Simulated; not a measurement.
# NaMgF₃: single-point calculation

NaMgF₃ (Pm-3m, 5 atoms in the cell), computed with DFT, r2SCAN, plane waves, PAW, no spin polarisation.

The structure derives from a Materials Project entry. The geometry comes from this level: r2SCAN. It belongs to a series of runs on one base structure; here: own cell. Figures and captions count atoms from 1; the log counts them from 0 in places.

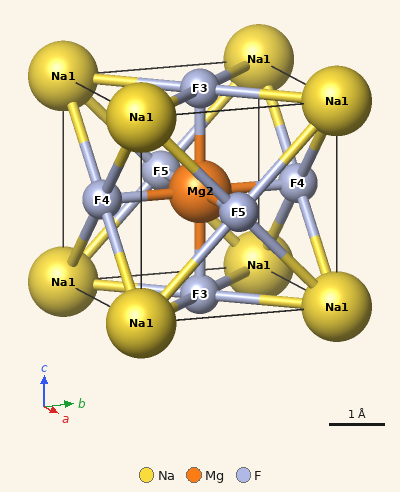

Figure 1. The input geometry (ball-and-stick view of the cell of the calculation, seen slightly off an axis; atoms are numbered from 1 in the order of the input). An atom can appear more than once, as a periodic image.

### The input
```yaml
crystal:
  lattice:
    - [3.8868830387, 0.0, 0.0]
    - [0.0, 3.8868830387, 0.0]
    - [0.0, 0.0, 3.8868830387]
  atoms:
    - { symbol: Na, position: [0.0, 0.0, 0.0] }
    - { symbol: Mg, position: [0.5, 0.5, 0.5] }
    - { symbol: F, position: [0.5, 0.5, 0.0] }
    - { symbol: F, position: [0.5, 0.0, 0.5] }
    - { symbol: F, position: [0.0, 0.5, 0.5] }
kpoints:
  mp_grid: { grid: [6, 6, 6] }
hamiltonian:
  xc: r2scan
scf:
  occupations: { method: fixed }
  n_extra_bands: 5
output:
  forces: true
  stress: true
  eigenvalues: true
```

Launch command:
```bash
dft run input.yaml --threads 2 --pin off --max-ram 3686MiB --backend cpu --events-out ev --progress --plain --runs-dir out
```

### What the program printed
```
scf.n_extra_bands = 5 over 20 filled bands (N_el = 40.0): the run solves 25 bands
Engine: dft, aarch64-unknown-linux-gnu
Pseudopotentials: kind: paw
Pseudopotential: Na, paw, valence charge 9, recommended cutoff 500 eV (meta_gga), Na.paw
Pseudopotential: Mg, paw, valence charge 10, recommended cutoff 500 eV (meta_gga), Mg.paw
Pseudopotential: F, paw, valence charge 7, recommended cutoff 500 eV (meta_gga), F.paw
Functional definition: r2SCAN
  parameter k0 = 0.174
  parameter k1 = 0.065
  parameter a1 = 4.9479
  exchange = r2scan_x(k0 = k0, k1 = k1, a1 = a1)
  correlation = r2scan_c
Crystal: 5 atoms, lattice volume = 58.722 Å³
Basis set: ecut = 500 eV, 1503 PW (Γ), exchange–correlation on 120×120×120 points (64 copies of the dense FFT grid, shifted against one another)
Bands: 25, of which v1, the nominal top of the filled ones, is band 20 counted from 1 (19 counted from 0)
Symmetry: 48 space group operations
Space group: Pm-3m (ITA 221), of the structure as read, at distance tolerance 3.9e-5 Å
k-points: 20 of 216
Non-local potential: Na, projectors of the file, l = 0: 3, l = 1: 2, l = 2: 1
Non-local potential: Mg, projectors of the file, l = 0: 3, l = 1: 2, l = 2: 1
Non-local potential: F, projectors of the file, l = 0: 2, l = 1: 2, l = 2: 1
PAW form: soft (Blöchl's): semilocal exchange-correlation on the pseudo side does not see the compensation charge
PAW frozen core: Na, regenerated for the run's functional (the file was generated under x = pbe(κ = 0.804, μ = 0.2195149727645171), c = pbe(β = 0.06672455060314922))
PAW frozen core: Mg, regenerated for the run's functional (the file was generated under x = pbe(κ = 0.804, μ = 0.2195149727645171), c = pbe(β = 0.06672455060314922))
PAW frozen core: F, regenerated for the run's functional (the file was generated under x = pbe(κ = 0.804, μ = 0.2195149727645171), c = pbe(β = 0.06672455060314922))
PAW one-centre angular grid: Na, 302 points (default); XC on 339 of its mesh's 2595 points in the sphere
PAW one-centre angular grid: Mg, 302 points (default); XC on 224 Gauss nodes
PAW one-centre angular grid: F, 302 points (default); XC on 160 Gauss nodes
Initial density: superposition of atomic densities (neutral atoms: chi_scale 0, normalization atom), corrected by the library's trained network
Initial wavefunctions: pseudopotential atomic-orbital guess
Functional: x = r2scan, c = r2scan; τ floored in thin density (d = 2e-4 eV/Å³)
SCF iter   1: F=—  HF=-5852.800009 eV  |F-HF|=—  |Δ(HF+E_count)|=         —  Δρ=9.01e-3  dr2=3.07e-2  dr2_τ=1.02e-1  ethr=1.77e-3  ⟨swp⟩=4.8  Hψ=2105  notcnv=0  defer=50
preconditioner: auto → Resta (q_TF=auto, 2.559 Å⁻¹)  ε∞=2.3  [insulator: Δε(μ)=7.252 eV  Ē_g=23.096 eV  n_scr=18 (ndim 8)  ℏωp=26.5 eV  f_vac=0.116  ε∞_Penn≈2.3]
SCF iter   2: F=—  HF=-5852.899847 eV  |F-HF|=—  |Δ(HF+E_count)|=   9.98e-2  Δρ=3.75e-3  dr2=3.50e-3  dr2_τ=8.32e-4  ethr=7.67e-5  ⟨swp⟩=3.0  Hψ=1136  notcnv=0  defer=53
SCF iter   3: F=—  HF=-5852.900005 eV  |F-HF|=—  |Δ(HF+E_count)|=   1.57e-4  Δρ=1.19e-3  dr2=4.98e-4  dr2_τ=6.97e-5  ethr=8.74e-6  ⟨swp⟩=2.2  Hψ=762  notcnv=0  defer=53
SCF iter   4: F=—  HF=-5852.899967 eV  |F-HF|=—  |Δ(HF+E_count)|=   3.77e-5  Δρ=3.43e-4  dr2=2.49e-5  dr2_τ=5.25e-6  ethr=1.24e-6  ⟨swp⟩=2.1  Hψ=749  notcnv=0  defer=53
SCF iter   5: F=—  HF=-5852.899962 eV  |F-HF|=—  |Δ(HF+E_count)|=   4.62e-6  Δρ=5.30e-5  dr2=7.67e-7  dr2_τ=2.99e-7  ethr=6.22e-8  ⟨swp⟩=2.0  Hψ=739  notcnv=0  defer=20
SCF iter   6: F=-5852.899963 eV  HF=-5852.899963 eV  |F-HF|=8.19e-9  |Δ(HF+E_count)|=   8.87e-7  Δρ=9.31e-6  dr2=1.81e-8  dr2_τ=3.66e-9  ethr=2.50e-10  ⟨swp⟩=9.2  Hψ=2449  notcnv=0
SCF 1 converged in 6 iterations: F = -5852.899963 eV  dr2 = 1.81e-8
  greatest PAW one-centre occupation: 1.000 electrons in one spin orbital (limit 2), on the Na atom at site 0 (counted from 0), in its partial waves of l = 0
SCF converged after 6 iterations
Free energy (F): -5852.899963 eV
Harris-Foulkes:  -5852.899963 eV  (|F-HF|=8.19e-9)
Internal energy: -5852.899963 eV  (E = F + TS)
E sigma→0 (E₀):  -5852.899963 eV
Fermi energy:    1.317101 eV
--- Per-component energies (eV) ---
  E_band       = -696.512857
  E_kinetic    = 827.271007
  E_local      = -4446.147865  (includes V_loc(G=0)·N_el)
  E_nonlocal   = 429.460145
  E_hartree    = 1605.894274
  E_xc         = -305.048456
  E_vxc        = -448.892018  (∫ρ·V_xc dr)
  E_paw        = -1173.215326  (= ΣΔE_a)
  E_vpaw       = -304.089236  (= ΣTr[D̂ρ^β])
  E_aug_tail   = 0.003210  (compensation charges beyond the density's cutoff)
  E_vtau       = 34.094631  (kinetic-family band-sum trace: ∫τ·v_τ [+ j·A + Jᵃ·Aᵃ] dr)
  E_ewald      = -2790.970302
  E_core_change = -0.146650  (= ΣΔE_core)
  E_smearing   = -0.000000  (= −TS)
  E_closure    = -0.000000  (closes the sum)
  Σ components = -5852.899963   (vs F -5852.899963, Δ=0.00e0)
--- Forces (eV/Å), atoms counted from 1 ---
  atom   1  Na    -0.00000000    -0.00000000    -0.00000000
  atom   2  Mg     0.00000000    -0.00000000    -0.00000000
  atom   3  F      0.00000000     0.00000000     0.00000000
  atom   4  F      0.00000000    -0.00000000     0.00000000
  atom   5  F      0.00000000     0.00000000     0.00000000
  max |Σ_I F_I| component: 8.28e-29 eV/Å
--- Stress (GPa, compression-positive) ---
        0.028851       0.000000       0.000000
        0.000000       0.028851       0.000000
        0.000000       0.000000       0.028851
  P = ⅓ Tr σ = 0.0289 GPa (0.289 kbar)
--- Band table (eV; the first three rows and the last of 20) ---
  k-point 0: bands = ["-71.4552", "-48.9147", "-36.5819", "-36.5819", "-36.5819", "-20.2234", "-19.4087", "-19.4087", "-19.3162", "-19.3162", "-19.3162", "-1.4182", "-1.4182", "-1.4182", "0.6202", "0.6202", "0.6202", "0.8657", "0.8657", "0.8657", "8.3847", "15.8997", "15.8997", "16.5489", "18.3924"]
  k-point 1: bands = ["-71.4552", "-48.9146", "-36.5850", "-36.5818", "-36.5818", "-20.1832", "-19.4740", "-19.4064", "-19.3158", "-19.3158", "-19.2723", "-1.3692", "-1.3450", "-1.3450", "0.5551", "0.5551", "0.5672", "0.5854", "0.8234", "0.8234", "8.8543", "15.0235", "16.2475", "16.7700", "18.0982"]
  k-point 2: bands = ["-71.4551", "-48.9145", "-36.5912", "-36.5817", "-36.5817", "-20.0948", "-19.5615", "-19.4020", "-19.3150", "-19.3150", "-19.2357", "-1.1905", "-1.1706", "-1.1706", "-0.0199", "0.3521", "0.3521", "0.4634", "0.7840", "0.7840", "10.0503", "13.3964", "17.0400", "17.5378", "17.7727"]
  k-point 19: bands = ["-71.4550", "-48.9138", "-36.5936", "-36.5936", "-36.5936", "-19.5769", "-19.5769", "-19.5769", "-19.3259", "-19.3259", "-19.3259", "-2.7470", "-1.0495", "-1.0495", "-1.0495", "0.1293", "0.1293", "1.3171", "1.3171", "1.3171", "12.9536", "15.6220", "15.6220", "15.6220", "15.8206"]
```

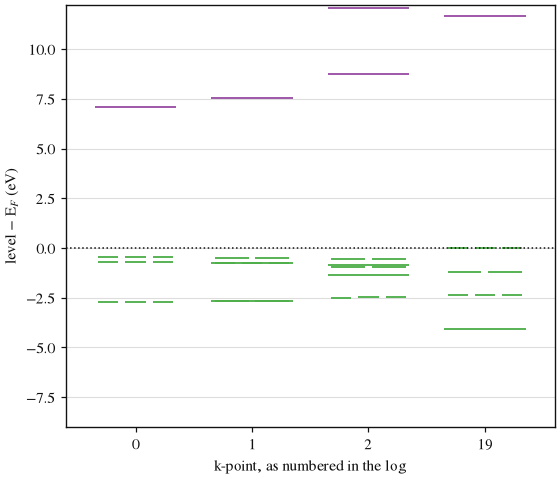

Figure 2. Kohn–Sham levels near the Fermi level (dotted) at the few k-points that the log prints; levels within 0.02 eV of each other stand side by side. Among these points the highest filled and lowest empty levels are 7.07 eV apart, which is the gap on the mesh.

### Results in brief

```csv
quantity,value
outcome,converged
space group (tolerance 0.01 Å),Pm-3m (221)
electrons treated,40
free energy,−5852.9000 eV
Fermi energy,1.317 eV
gap on the k-point mesh,7.07 eV
pressure,0.03 GPa
largest force (length of the vector),under 0.001 eV/Å
hardware,"2 threads of Arm Neoverse V2, 24 GiB of memory available, shared host"
wall time,2.1 s (CPU time 4.1 s)
peak memory,0.42 GiB
```
